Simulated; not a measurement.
# How the magnetic order of Gd melts

Gadolinium (Gd, space group P6₃/mmc, No. 194); a = 3.636 Å and c = 5.783 Å. Classical Heisenberg spins (512 of them), simulated by Monte Carlo with exchange couplings computed with LDA with a Hubbard term (U − J = 6.0 eV on Gd, a chosen value on which the result depends).

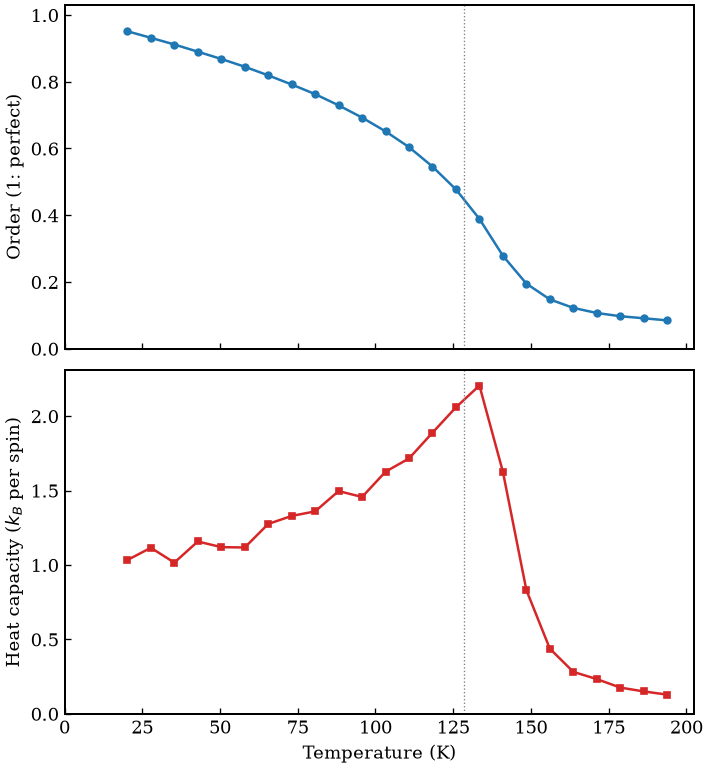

The heat capacity peaks near 129 K, where the ferromagnetic order breaks down. Mean-field theory with the same couplings puts the transition at 160 K, about 20 % higher, because it leaves out the fluctuations of neighbouring spins. The measured transition lies at 293 K. Above the peak a little order remains because the simulated piece of crystal is finite, and the scatter of the points is statistical. Towards low temperature the heat capacity tends to one k_B per spin, not to zero: the spins are classical vectors.

Cost of the run (SCF, exchange couplings and bands, from a saved state, LDA+U, spin-polarised, Gd, 2 atoms, k-mesh 12×12×8, cutoff 420 eV): 12 min of wall time on 4 threads of Arm Neoverse V1, shared host. The earlier runs whose files it reads are not counted.
